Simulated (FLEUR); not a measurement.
**MgSi: 5 runs along one coordinate**

System: MgSi (P4/mmm, 2 atoms in the cell).
Method: Kohn-Sham DFT of a periodic cell, BLYP, all-electron, no spin polarisation (FLEUR MaX-R8.1 (later development tree)).

The 5 runs differ only in the geometry, by an even scaling of the cell at fixed fractional positions. The structure derives from a Materials Project entry.

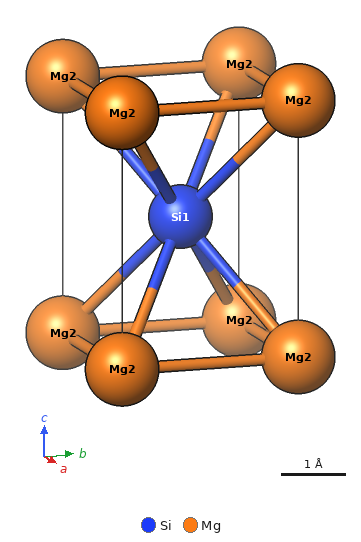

Figure 1. The structure of run 3 (ball-and-stick view of the cell of the calculation, seen slightly off an axis; atoms are numbered from 1 in the order of the input). An atom can appear more than once, as a periodic image.

## Input of run 3
```
<?xml version="1.0" encoding="UTF-8" standalone="no"?>
<fleurInput fleurInputVersion="0.39">
   <comment>
      MgSi                                                                                                
   </comment>
   <calculationSetup>
      <cutoffs Kmax="4.1" Gmax="12.7" GmaxXC="12.7" numbands="0"/>
      <scfLoop itmax="60" minDistance="0.00001" maxIterBroyd="15" imix="Anderson" alpha="0.05" precondParam="0.0" spinf="2.0" sdNocoIR="T"/>
      <coreElectrons ctail="T" frcor="F" kcrel="0" coretail_lmax="0"/>
      <xcFunctional name="LibXC" relativisticCorrections="F">
         <LibXCName exchange="gga_x_b88" correlation="gga_c_lyp"/>
      </xcFunctional>
      <magnetism jspins="1"/>
      <soc l_soc="F" theta="0.0" phi="0.0" spav="F"/>
      <expertModes spex="0" secvar="F"/>
      <geometryOptimization l_f="F" forcealpha="1.0" forcemix="BFGS" epsdisp="0.00001" epsforce="0.00001"/>
      <ldaU l_linMix="F" mixParam="0.05" spinf="1.0"/>
   </calculationSetup>
   <cell>
      <bzIntegration valenceElectrons="22.0" mode="hist" fermiSmearingEnergy="0.00183747">
         <kPointListSelection listName="default-1"/>
         <!-- k-points included here -->
         <xi:include xmlns:xi="http://www.w3.org/2001/XInclude" href="kpts.xml"> </xi:include>
      </bzIntegration>
      <!-- symmetry operations included here -->
      <xi:include xmlns:xi="http://www.w3.org/2001/XInclude" href="sym.xml"> </xi:include>
      <bulkLattice scale="1.0000000000">
         <bravaisMatrix>
            <row-1>    5.4960681224298922     0.0000000000000000     0.0000000000000000</row-1>
            <row-2>    0.0000000000000000     5.4960681224298922     0.0000000000000000</row-2>
            <row-3>    0.0000000000000000     0.0000000000000000     7.7543532022890034</row-3>
         </bravaisMatrix>
      </bulkLattice>
   </cell>
   <atomSpecies>
      <species name="Silicon (Si)" element="Si" atomicNumber="14">
         <mtSphere radius="2.47" gridPoints="839" logIncrement="0.014"/>
         <atomicCutoffs lmax="10" lnonsphr="10"/>
         <electronConfig flipSpins="F">
            <coreConfig>(1s1/2)</coreConfig>
            <valenceConfig>(2s1/2) (2p1/2) (2p3/2) (3s1/2) (3p1/2) (3p3/2)</valenceConfig>
            <stateOccupation state="(3p1/2)" spinUp="0.333333" spinDown="0.333333"/>
            <stateOccupation state="(3p3/2)" spinUp="0.666667" spinDown="0.666667"/>
         </electronConfig>
         <energyParameters s="3" p="3" d="3" f="4"/>
         <lo type="SCLO" l="0" n="2" eDeriv="0"/>
         <lo type="SCLO" l="1" n="2" eDeriv="0"/>
         <lo type="SCLO" l="2" n="3" eDeriv="2"/>
         <lo type="SCLO" l="3" n="4" eDeriv="2"/>
      </species>
      <species name="Magnesium (Mg)" element="Mg" atomicNumber="12">
         <mtSphere radius="2.47" gridPoints="839" logIncrement="0.014"/>
         <atomicCutoffs lmax="10" lnonsphr="10"/>
         <electronConfig flipSpins="F">
            <coreConfig>(1s1/2)</coreConfig>
            <valenceConfig>(2s1/2) (2p1/2) (2p3/2) (3s1/2)</valenceConfig>
         </electronConfig>
         <energyParameters s="3" p="2" d="3" f="4"/>
         <lo type="SCLO" l="0" n="2" eDeriv="0"/>
         <lo type="HELO" l="1" n="3" eDeriv="0"/>
         <lo type="HELO" l="1" n="3" eDeriv="1"/>
         <lo type="SCLO" l="2" n="3" eDeriv="2"/>
         <lo type="SCLO" l="3" n="4" eDeriv="2"/>
      </species>
   </atomSpecies>
   <atomGroups>
      <atomGroup species="Silicon (Si)">
         <relPos label="                   1">1.000/2.000 1.000/2.000 1.000/2.000</relPos>
         <force calculate="T" relaxXYZ="TTT"/>
      </atomGroup>
      <atomGroup species="Magnesium (Mg)">
         <relPos label="                   2">.0000000000 .0000000000 .0000000000</relPos>
         <force calculate="T" relaxXYZ="TTT"/>
      </atomGroup>
   </atomGroups>
   <output dos="F" band="F" slice="F">
      <checks vchk="F" cdinf="F"/>
      <bandDOS minEnergy="-.5*Htr" maxEnergy="0.5*Htr" sigma="0.015" storeEVData="T"/>
      <vacuumDOS vacdos="F" integ="F" star="F" nstars="0" locx1="0.0" locy1="0.0" locx2="0.0" locy2="0.0" nstm="0" tworkf="0.0"/>
      <unfoldingBand unfoldBand="F" supercellX="1" supercellY="1" supercellZ="1"/>
      <plotting iplot="0" polar="F">
         <plot TwoD="T" vec1="  1.0  0.0  0.0" vec2="  0.0  1.0  0.0" vec3="  0.0  0.0  1.0" zero="  0.0  0.0  0.0" file="plot"/>
      </plotting>
      <chargeDensitySlicing numkpt="0" minEigenval="0.0" maxEigenval="0.0" nnne="0" pallst="F"/>
      <specialOutput eonly="F"/>
      <moessbauerParams electricFieldGradient="T" isomerShift="T" coreHyperfine="T" valenceHyperfine="T"/>
      <magneticCircularDichroism mcd="F" energyLo="-10.0" energyUp="0.0"/>
   </output>
  <!-- We include the file relax.xml here to enable relaxations (see documentation) -->
  <xi:include xmlns:xi="http://www.w3.org/2001/XInclude" href="relax.xml"> <xi:fallback/> </xi:include>
</fleurInput>
```

Command:
```bash
inpgen -f crystal.txt -profile fastHighL; fleur_MPI
```

Run 2 has the same physical settings and fractional positions; its lattice vectors (Å) are:
```
   2.869087    0.000000    0.000000
   0.000000    2.869087    0.000000
   0.000000    0.000000    4.047968
```

## Results, with one run withheld

| run | volume per atom (Å³) | free energy per atom, from the lowest run given (meV) |
| --- | --- | --- |
| 1 | 16.314 | 43.75 |
| 2 | 16.661 | ? |
| 3 | 17.355 | 9.16 |
| 4 | 18.049 | 0.74 |
| 5 | 18.396 | 0.00 |

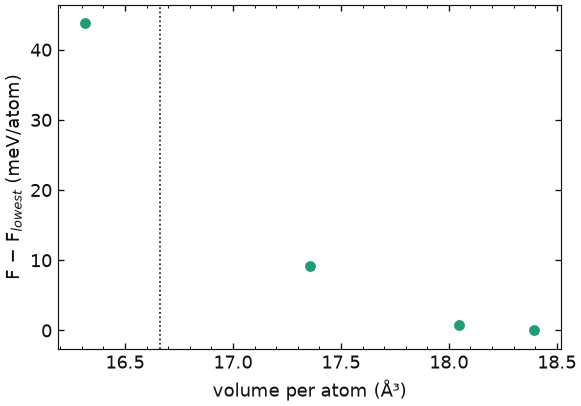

Figure 2. Free energy per atom of the runs given; the dotted line marks run 2.

What should run 2 give?

A quadratic polynomial in V^(−2/3) (the Birch–Murnaghan form), fitted to the 4 runs given, misses them by at most 0.05 meV per atom. With x = V^(−2/3) − 0.14837 Å⁻², it reads F = 6.5914 + 2931.4 x + 3.2525e+05 x² (meV per atom). At run 2 it gives 28.93 meV per atom, and the run itself gives 28.88. The fit has its minimum at 18.326 Å³ per atom, where V d²F/dV² gives 52.3 GPa. Cell shape and fractional positions are held, so this is the stiffness under even scaling; the relaxed bulk modulus wasn't computed.

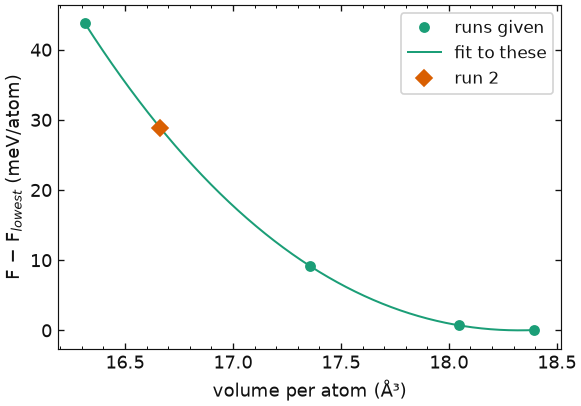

Figure 3. The fit and the withheld run.

## Output (run 2)
```
Welcome to FLEUR        (www.flapw.de)
      MaX-Release 8.1          (www.max-centre.eu)
 func_ids         131         106         131         106
The functional 'Becke 88' is an exchange functional, it belongs to the 'GGA' family and is defined in the reference(s):
[1] A. D. Becke.,  Phys. Rev. A 38, 3098 (1988)
The functional 'Lee, Yang & Parr' is a correlation functional, it belongs to the 'GGA' family and is defined in the reference(s):
[1] C. Lee, W. Yang, and R. G. Parr.,  Phys. Rev. B 37, 785 (1988)
[2] B. Miehlich, A. Savin, H. Stoll, and H. Preuss.,  Chem. Phys. Lett. 157, 200 (1989)
 Using same functional for VXC and EXC

 ========== k-point set info ==========
 Selected k-point list: default-1
 k-point list type: mesh
 9 x 9 x 7
 Number of k points: 60

 ------------Calculation Setup---------------------------
 Number of MPI-tasks      :            1
 Number of PE/node        :            1
 Number of OMP-threads    :            1
 Most efficient MPI parallelization for:
           1           2           3           4           5           6          10          12          15          20          30          60
 Additional eigenvalue parallelization possible
 Number of basis functions:          342
 Approximate size of matrices (H+S) per k-point:         0.002 GB
 --------------------------------------------------------

 Iteration:     1   Distance:      12.47898628 me/bohr^3

 Iteration:     2   Distance:      11.69692831 me/bohr^3

 Iteration:     3   Distance:       3.60970787 me/bohr^3

 Iteration:     4   Distance:       1.46892602 me/bohr^3

 Iteration:     5   Distance:       0.72589250 me/bohr^3

 Iteration:     6   Distance:       0.18896545 me/bohr^3

 Iteration:     7   Distance:       0.08768175 me/bohr^3

 Iteration:     8   Distance:       0.01431595 me/bohr^3

 Iteration:     9   Distance:       0.01328045 me/bohr^3

 Iteration:    10   Distance:       0.00297361 me/bohr^3

 Iteration:    11   Distance:       0.00310734 me/bohr^3

 Iteration:    12   Distance:       0.00130633 me/bohr^3

 Iteration:    13   Distance:       0.00004591 me/bohr^3

 Iteration:    14   Distance:       0.00004840 me/bohr^3

 Iteration:    15   Distance:       0.00000539 me/bohr^3

 ********************************************************************
 Run finished successfully
 Stop message:
   all done
 ********************************************************************
```

Time and hardware: 5 timed runs behind this (BLYP equation of state; inputs of 2 atoms) took 78 s to 1.9 min of wall time each (median 84 s), on one thread of Intel Xeon at 2.5 GHz (Skylake/Cascade Lake). The hosts were shared with other jobs, which can slow a run.
